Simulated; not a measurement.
# SnH₂ (triplet): one geometry, many settings

What do other methods and options give for SnH₂ (triplet) at this geometry, and how long do they take?

The runs use an electronic-structure code, Gaussian basis; the settings change from run to run.

23 further runs of the same task are left out: 7 that didn't finish, 16 set aside as unsound or not needed. Runs told in other sessions of the task aren't counted.

**1. What is computed**

The geometry is a PBE0/def2-TZVP stationary point (not a proven minimum). No spin-orbit coupling is included. Elements past krypton take def2 core potentials.

3 atoms, charge 0, spin multiplicity 3.

Atoms are counted from 1 here; the program's logs count them from 0.

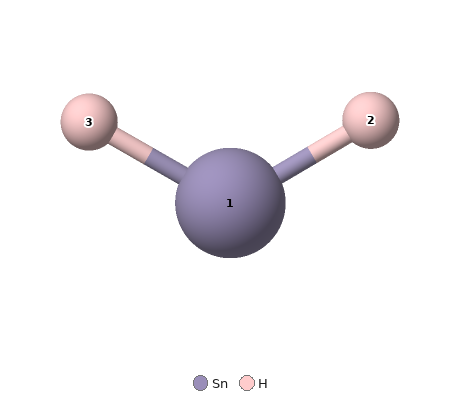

The structure; tin purple, hydrogen pink; atoms are numbered from 1 in the order of the file.

**2. BCCD on UHF/def2-mTZVP**

Input file in.yaml:

```yaml
crystal:
  periodic: [false, false, false]
  atoms:
    - {symbol: Sn, position_ang: [0.000000, -0.014391, 0.000000]}
    - {symbol: H, position_ang: [0.000000, 0.847453, -1.482753]}
    - {symbol: H, position_ang: [0.000000, 0.847453, 1.482753]}
basis:
  gaussian: {orbitals: def2-mTZVP}
magnetization: {spin_polarized: true, initial_magnetization: 2}
correlation: {method: bccd, electrons: outside_noble_gas}
```

On the command line:

```console
> dft run in.yaml --threads 1 --pin off --events-out ev --progress --plain --max-ram 2393MiB
```

Output:

```text
Functional definition: HF
  name "HF"
  cite "Fock, Z. Phys. 61, 126 (1930) doi:10.1007/BF01340294"
  parent pbe
  exchange = exact_x
  correlation = 0
504 factors; integrals over basis functions are off by at most 2.2e-4 eV
mean field evaluation 1: about -5834.7580 eV, gradient 5.9e0 eV
mean field evaluation 2: about -5834.7921 eV, gradient 5.9e0 eV
mean field evaluation 4: about -5835.3801 eV, gradient 9.9e-1 eV
mean field evaluation 8: about -5835.4015 eV, gradient 1.0e-1 eV
mean field evaluation 16: about -5834.7578 eV, gradient 5.9e0 eV
mean field -5835.40196816 eV, -214.4470669525 hartree, gradient 2.5e-6 eV, S^2 2.004961; 0 other end points of the search recorded, 0 dependent functions left out
9 core orbitals not correlated: weight in the atoms' cores, before any rotation towards them, 0.999 or more for the frozen orbitals, at most 0.001 for the correlated occupied ones
reference -5835.40196816 eV, -214.4470669525 hartree; 4, 2 occupied and 29, 31 virtual orbitals, 504 factors
second order -1.44686641 eV of doubles, -0.00000000 eV of singles
cycle   1  -1.79763812 eV  change   -3.5e-1 eV  update   5.8e-2
cycle   2  -1.97853117 eV  change   -1.8e-1 eV  update   2.7e-2
cycle   3  -1.98401139 eV  change   -5.5e-3 eV  update   7.6e-3
cycle   4  -1.98476381 eV  change   -7.5e-4 eV  update   2.2e-3
cycle   5  -1.98415849 eV  change    6.1e-4 eV  update   7.5e-4
cycle   6  -1.98408400 eV  change    7.4e-5 eV  update   2.4e-4
cycle   7  -1.98423210 eV  change   -1.5e-4 eV  update   7.2e-5
cycle   8  -1.98422019 eV  change    1.2e-5 eV  update   2.5e-5
cycle   9  -1.98420577 eV  change    1.4e-5 eV  update   1.1e-5
cycle  10  -1.98421017 eV  change   -4.4e-6 eV  update   3.4e-6
Total energy: -5837.38617833 eV, -214.5199853313 hartree
```

Wall time 1 s (1 thread of Arm Neoverse V1, shared host).

From the report: ⟨S²⟩ of the determinant 2.005 (pure triplet: 2.00); correlation -1.9842 eV; largest double amplitude 0.05.

**3. CISDT/def2-SVP**

Input file in.yaml:

```yaml
crystal:
  periodic: [false, false, false]
  atoms:
    - {symbol: Sn, position_ang: [0.000000, -0.014391, 0.000000]}
    - {symbol: H, position_ang: [0.000000, 0.847453, -1.482753]}
    - {symbol: H, position_ang: [0.000000, 0.847453, 1.482753]}
basis:
  gaussian: {orbitals: def2-SVP}
magnetization: {spin_polarized: false, initial_magnetization: 2}
correlation: {active_space: {ras: {orbitals: [2, 2, 23], electrons: 6, max_holes: 3, max_particles: 3}, fixed_orbitals: true}}
accuracy: high
```

Same command.

Output:

```text
Functional definition: HF
  name "HF"
  cite "Fock, Z. Phys. 61, 126 (1930) doi:10.1007/BF01340294"
  parent pbe
  exchange = exact_x
  correlation = 0
825 factors; integrals over basis functions are off by at most 2.5e-9 eV
mean field evaluation 1: about -5834.7569 eV, gradient 6.7e0 eV
mean field evaluation 2: about -5834.7856 eV, gradient 6.7e0 eV
mean field evaluation 4: about -5835.3169 eV, gradient 8.8e-1 eV
mean field evaluation 8: about -5835.3246 eV, gradient 1.8e-1 eV
mean field evaluation 16: about -5835.3252 eV, gradient 2.2e-8 eV
mean field -5835.32522175 eV, -214.4442465738 hartree, gradient 2.2e-8 eV, S^2 2.000000; 0 other end points of the search recorded, 0 dependent functions left out
reference -5835.32522175 eV, -214.4442465738 hartree; 13, 11 occupied and 23, 25 virtual orbitals, 825 factors
state -5837.62014559 eV, -214.5285834695 hartree
Total energy: -5837.62014559 eV, -214.5285834695 hartree
```

Run time: 1.7 s. Hardware: 1 thread of Arm Neoverse V1, shared host.

From the report: 74,732 determinants.

**4. CASSCF(2,4)/def2-SVPD**

Input file in.yaml:

```yaml
crystal:
  periodic: [false, false, false]
  atoms:
    - {symbol: Sn, position_ang: [0.000000, -0.014391, 0.000000]}
    - {symbol: H, position_ang: [0.000000, 0.847453, -1.482753]}
    - {symbol: H, position_ang: [0.000000, 0.847453, 1.482753]}
basis:
  gaussian: {orbitals: def2-SVPD}
magnetization: {spin_polarized: false, initial_magnetization: 2}
correlation: {active_space: {window: {electrons: 2, orbitals: 4}}}
accuracy: high
```

Same command.

Output:

```text
Functional definition: HF
  name "HF"
  cite "Fock, Z. Phys. 61, 126 (1930) doi:10.1007/BF01340294"
  parent pbe
  exchange = exact_x
  correlation = 0
1082 factors; integrals over basis functions are off by at most 2.2e-9 eV
mean field evaluation 1: about -5834.7495 eV, gradient 6.7e0 eV
mean field evaluation 2: about -5834.7711 eV, gradient 6.7e0 eV
mean field evaluation 4: about -5835.3274 eV, gradient 9.7e-1 eV
mean field evaluation 8: about -5835.3375 eV, gradient 2.1e-1 eV
mean field evaluation 16: about -5835.3382 eV, gradient 1.2e-8 eV
mean field -5835.33824892 eV, -214.4447253135 hartree, gradient 1.2e-8 eV, S^2 2.000000; 0 other end points of the search recorded, 0 dependent functions left out
reference -5835.33824892 eV, -214.4447253135 hartree; 13, 11 occupied and 35, 37 virtual orbitals, 1082 factors
state -5835.41346656 eV, -214.4474895107 hartree
Total energy: -5835.41346656 eV, -214.4474895107 hartree
```

Wall time 2 s (1 thread of Arm Neoverse V1, shared host).

From the report: 16 determinants; active occupations 1.00, 1.00, 0.00, 0.00.

**5. CASSCF(2,3)/def2-mTZVP**

Edit in.yaml of step 4 so:

```diff
@@ -7,5 +7,6 @@
 basis:
-  gaussian: {orbitals: def2-SVPD}
+  gaussian: {orbitals: def2-mTZVP}
 magnetization: {spin_polarized: false, initial_magnetization: 2}
-correlation: {active_space: {window: {electrons: 2, orbitals: 4}}}
-accuracy: high
+hamiltonian: {pseudopotentials: {relativity: scalar}}
+correlation: {active_space: {window: {electrons: 2, orbitals: 3}}}
+output: {forces: true}
```

Same command.

Output, shortened:

```text
Functional definition: HF
  name "HF"
  cite "Fock, Z. Phys. 61, 126 (1930) doi:10.1007/BF01340294"
  parent pbe
[...]
504 factors; integrals over basis functions are off by at most 2.2e-4 eV
[...]
mean field -5835.34217249 eV, -214.4448695020 hartree, gradient 3.7e-6 eV, S^2 2.000000; 0 other end points of the search recorded, 0 dependent functions left out
reference -5835.34217249 eV, -214.4448695020 hartree; 13, 11 occupied and 29, 31 virtual orbitals, 504 factors
state -5835.34217249 eV, -214.4448695020 hartree
[...]
Total energy: -5835.34217249 eV, -214.4448695020 hartree
Relativity: scalar
Atom 0 at     0.000000    -0.014391     0.000000 Å, force     0.000000     0.030751    -0.000000 eV/Å
Atom 1 at     0.000000     0.847453    -1.482753 Å, force     0.000000    -0.015376     0.142297 eV/Å
Atom 2 at     0.000000     0.847453     1.482753 Å, force    -0.000000    -0.015376    -0.142297 eV/Å
Dipole moment:    -0.000000    -0.077060     0.000000 e Å
```

Run time: 0.97 s. Hardware: 1 thread of Arm Neoverse V1, shared host.

From the report: 9 determinants; active occupations 1.00, 1.00, 0.00. With so small a space the active step adds no correlation: the energy is the mean field's.

**6. CASSCF(2,5)/def2-SVP**

Input file in.yaml:

```yaml
crystal:
  periodic: [false, false, false]
  atoms:
    - {symbol: Sn, position_ang: [0.000000, -0.014391, 0.000000]}
    - {symbol: H, position_ang: [0.000000, 0.847453, -1.482753]}
    - {symbol: H, position_ang: [0.000000, 0.847453, 1.482753]}
basis:
  gaussian: {orbitals: def2-SVP}
magnetization: {spin_polarized: false, initial_magnetization: 2}
correlation: {active_space: {window: {electrons: 2, orbitals: 5}, states: [{multiplicity: 3, weights: [1, 1, 0.5]}], root: 2}}
scf: {lower_state_search: off}
output: {forces: true}
```

The command is unchanged.

Output, shortened:

```text
Functional definition: HF
  name "HF"
  cite "Fock, Z. Phys. 61, 126 (1930) doi:10.1007/BF01340294"
  parent pbe
[...]
764 factors; integrals over basis functions are off by at most 1.4e-7 eV
[...]
mean field -5835.32522172 eV, -214.4442465727 hartree, gradient 5.6e-7 eV, S^2 2.000000; 0 other end points of the search recorded, 0 dependent functions left out
reference -5835.32522172 eV, -214.4442465727 hartree; 13, 11 occupied and 23, 25 virtual orbitals, 764 factors
state -5835.26420780 eV, -214.4420043524 hartree
state -5831.02130572 eV, -214.2860805769 hartree
state -5830.50688813 eV, -214.2671760793 hartree
[...]
Total energy: -5830.50688813 eV, -214.2671760793 hartree
Atom 0 at     0.000000    -0.014391     0.000000 Å, force     0.000000    -3.787607     0.000000 eV/Å
Atom 1 at     0.000000     0.847453    -1.482753 Å, force    -0.000000     1.893804    -0.187020 eV/Å
Atom 2 at     0.000000     0.847453     1.482753 Å, force    -0.000000     1.893804     0.187020 eV/Å
Dipole moment:    -0.000000     0.319067     0.000000 e Å
Checks for a lower state left out: stability, starts, cluster_reference, orbital_swaps, neighbouring_geometries, increment
```

Run time: 1.3 s. Hardware: 1 thread of Arm Neoverse V1, shared host.

From the report: 25 determinants; active occupations (of the averaged states) 1.00, 0.40, 0.40, 0.20, 0.00.

**7. CCSD(T) on UHF/def2-SVP**

Input file in.yaml:

```yaml
crystal:
  periodic: [false, false, false]
  atoms:
    - {symbol: Sn, position_ang: [0.000000, -0.014391, 0.000000]}
    - {symbol: H, position_ang: [0.000000, 0.847453, -1.482753]}
    - {symbol: H, position_ang: [0.000000, 0.847453, 1.482753]}
basis:
  gaussian: {orbitals: def2-SVP}
magnetization: {spin_polarized: true, initial_magnetization: 2}
correlation: {method: ccsd_t, electrons: outside_noble_gas}
accuracy: high
scf: {lower_state_search: off}
```

The command is unchanged.

Output, shortened:

```text
Functional definition: HF
  name "HF"
  cite "Fock, Z. Phys. 61, 126 (1930) doi:10.1007/BF01340294"
  parent pbe
[...]
825 factors; integrals over basis functions are off by at most 2.5e-9 eV
[...]
mean field -5835.38472532 eV, -214.4464332896 hartree, gradient 8.4e-8 eV, S^2 2.004965; 0 other end points of the search recorded, 0 dependent functions left out
9 core orbitals not correlated: weight in the atoms' cores, before any rotation towards them, 0.999 or more for the frozen orbitals, at most 0.001 for the correlated occupied ones
reference -5835.38472532 eV, -214.4464332896 hartree; 4, 2 occupied and 23, 25 virtual orbitals, 825 factors
second order -1.69607578 eV of doubles, -0.00000000 eV of singles
cycle   1  -2.06753487 eV  change   -3.7e-1 eV  update   5.2e-2
[...]
cycle  20  -2.23883642 eV  change   5.5e-10 eV  update  4.2e-10
perturbative correction -0.04425218 eV, -0.0016262376 hartree
Total energy: -5837.66781392 eV, -214.5303352482 hartree
Checks for a lower state left out: stability, starts, cluster_reference, orbital_swaps, neighbouring_geometries, increment
```

Run time: 1.1 s. Hardware: 1 thread of Arm Neoverse V1, shared host.

From the report: ⟨S²⟩ of the determinant 2.005 (pure triplet: 2.00); correlation -2.2831 eV; T1 0.014; largest double amplitude 0.06.

**8. CISD/def2-TZVPP**

Input file in.yaml:

```yaml
crystal:
  periodic: [false, false, false]
  atoms:
    - {symbol: Sn, position_ang: [0.000000, -0.014391, 0.000000]}
    - {symbol: H, position_ang: [0.000000, 0.847453, -1.482753]}
    - {symbol: H, position_ang: [0.000000, 0.847453, 1.482753]}
basis:
  gaussian: {orbitals: def2-TZVPP}
magnetization: {spin_polarized: false, initial_magnetization: 2}
hamiltonian: {pseudopotentials: {relativity: none}}
correlation: {active_space: {ras: {orbitals: [2, 2, 65], electrons: 6, max_holes: 2, max_particles: 2}, fixed_orbitals: true}}
```

Launched as before.

Output:

```text
Functional definition: HF
  name "HF"
  cite "Fock, Z. Phys. 61, 126 (1930) doi:10.1007/BF01340294"
  parent pbe
  exchange = exact_x
  correlation = 0
622 factors; integrals over basis functions are off by at most 7.7e-4 eV
mean field evaluation 1: about -5834.8807 eV, gradient 7.8e0 eV
mean field evaluation 2: about -5834.8843 eV, gradient 7.7e0 eV
mean field evaluation 4: about -5835.5204 eV, gradient 1.5e0 eV
mean field evaluation 8: about -5835.5387 eV, gradient 1.5e-3 eV
mean field -5835.53869136 eV, -214.4520914373 hartree, gradient 6.6e-6 eV, S^2 2.000000; 0 other end points of the search recorded, 0 dependent functions left out
reference -5835.53869136 eV, -214.4520914373 hartree; 13, 11 occupied and 65, 67 virtual orbitals, 622 factors
state -5838.20704238 eV, -214.5501515286 hartree
Total energy: -5838.20704238 eV, -214.5501515286 hartree
```

Wall time 3.4 s (1 thread of Arm Neoverse V1, shared host).

From the report: 42,250 determinants.

**9. CCSD(T)/def2-mTZVP**

Input file in.yaml:

```yaml
crystal:
  periodic: [false, false, false]
  atoms:
    - {symbol: Sn, position_ang: [0.000000, -0.014391, 0.000000]}
    - {symbol: H, position_ang: [0.000000, 0.847453, -1.482753]}
    - {symbol: H, position_ang: [0.000000, 0.847453, 1.482753]}
basis:
  gaussian: {orbitals: def2-mTZVP}
magnetization: {spin_polarized: false, initial_magnetization: 2}
hamiltonian: {xc: {name: PBE0}}
correlation: {method: ccsd_t, electrons: outside_noble_gas}
scf: {lower_state_search: light}
output: {forces: true}
```

The command is unchanged.

Output, shortened:

```text
Functional definition: PBE0
  name "PBE0"
  cite "Adamo & Barone, J. Chem. Phys. 110, 6158 (1999) doi:10.1063/1.478522"
  cite "Perdew, Burke & Ernzerhof, Phys. Rev. Lett. 77, 3865 (1996) doi:10.1103/PhysRevLett.77.3865"
  parent pbe
[...]
504 factors; integrals over basis functions are off by at most 2.2e-4 eV
[...]
mean field -5861.63823453 eV, -215.4112319580 hartree, gradient 8.7e-6 eV, S^2 2.000000; 0 other end points of the search recorded, 0 dependent functions left out
[...]
9 core orbitals not correlated: weight in the atoms' cores, before any rotation towards them, 0.998 or more for the frozen orbitals, at most 0.001 for the correlated occupied ones
reference -5835.02852066 eV, -214.4333430099 hartree; 4, 2 occupied and 29, 31 virtual orbitals, 504 factors
second order -1.60663511 eV of doubles, -0.18008556 eV of singles
cycle   1  -2.09591985 eV  change   -3.1e-1 eV  update   5.1e-2
[...]
cycle  10  -2.24739282 eV  change   -1.5e-6 eV  update   2.4e-6
perturbative correction -0.05533276 eV, -0.0020334414 hartree
[...]
Total energy: -5837.33124624 eV, -214.5179666142 hartree
Atom 0 at     0.000000    -0.014391     0.000000 Å, force     0.000000    -0.351598    -0.000000 eV/Å
Atom 1 at     0.000000     0.847453    -1.482753 Å, force    -0.000000     0.175799    -0.284914 eV/Å
Atom 2 at     0.000000     0.847453     1.482753 Å, force    -0.000000     0.175799     0.284914 eV/Å
Dipole moment:     0.000000    -0.037270     0.000000 e Å
```

Wall time 3.7 s (1 thread of Arm Neoverse V1, shared host).

From the report: correlation -2.3027 eV; T1 0.025; largest double amplitude 0.05. The orbitals are Kohn-Sham ones, so correlation energy and T1 don't compare with those on Hartree-Fock orbitals.

**10. BCCD/def2-SVP**

Input file in.yaml:

```yaml
crystal:
  periodic: [false, false, false]
  atoms:
    - {symbol: Sn, position_ang: [0.000000, -0.014391, 0.000000]}
    - {symbol: H, position_ang: [0.000000, 0.847453, -1.482753]}
    - {symbol: H, position_ang: [0.000000, 0.847453, 1.482753]}
basis:
  gaussian: {orbitals: def2-SVP}
magnetization: {spin_polarized: false, initial_magnetization: 2}
hamiltonian: {xc: {name: B3LYP}}
correlation: {method: bccd, electrons: all}
accuracy: high
```

Same command.

Output, shortened:

```text
Functional definition: B3LYP
  name "B3LYP"
  cite "Stephens, Devlin, Chabalowski & Frisch, J. Phys. Chem. 98, 11623 (1994) doi:10.1021/j100096a001"
  cite "Becke, Phys. Rev. A 38, 3098 (1988) doi:10.1103/PhysRevA.38.3098"
  cite "Lee, Yang & Parr, Phys. Rev. B 37, 785 (1988) doi:10.1103/PhysRevB.37.785"
  cite "Vosko, Wilk & Nusair, Can. J. Phys. 58, 1200 (1980) doi:10.1139/p80-159"
[...]
825 factors; integrals over basis functions are off by at most 2.5e-9 eV
[...]
mean field -5863.51030361 eV, -215.4800292275 hartree, gradient 5.2e-9 eV, S^2 2.000000; 0 other end points of the search recorded, 0 dependent functions left out
reference -5834.95774979 eV, -214.4307422285 hartree; 13, 11 occupied and 23, 25 virtual orbitals, 825 factors
second order -3.11455567 eV of doubles, -0.28596834 eV of singles
cycle   1  -3.66296605 eV  change   -2.6e-1 eV  update   5.3e-2
[...]
cycle  19  -3.81499272 eV  change    1.2e-9 eV  update   2.3e-9
Total energy: -5838.77274252 eV, -214.5709406251 hartree
```

Wall time 6 s (1 thread of Arm Neoverse V1, shared host).

From the report: correlation -3.8150 eV; largest double amplitude 0.06.

**11. All runs side by side**

```
                                              level         correlated  functions  energy (eV)    time
                             BCCD on UHF/def2-mTZVP  outside noble gas         42   -5837.3862     1 s
                                     CISDT/def2-SVP  outside noble gas         36   -5837.6201   1.7 s
                              CASSCF(2,4)/def2-SVPD                            48   -5835.4135     2 s
            CASSCF(2,3)/def2-mTZVP (relativity set)                            42   -5835.3422  0.97 s
CASSCF(2,5)/def2-SVP (excited root 2 of an average)                            36   -5830.5069   1.3 s
                            CCSD(T) on UHF/def2-SVP  outside noble gas         36   -5837.6678   1.1 s
                                    CISD/def2-TZVPP  outside noble gas         78   -5838.2070   3.4 s
              CCSD(T)/def2-mTZVP (on PBE0 orbitals)  outside noble gas         42   -5837.3312   3.7 s
                  BCCD/def2-SVP (on B3LYP orbitals)                all         36   -5838.7727     6 s
```

**12. Summary of results**

| quantity | value |
| --- | --- |
| runs | 9 |
| quickest | CASSCF(2,3)/def2-mTZVP (relativity set), 0.97 s |
| slowest | BCCD/def2-SVP (on B3LYP orbitals), 6 s |

In words: Total energies in different bases, with other cores or another treatment of relativity can't be set against each other. BCCD/def2-SVP (on B3LYP orbitals) took 6 times as long as CASSCF(2,3)/def2-mTZVP (relativity set); the jobs differ in more than the method.
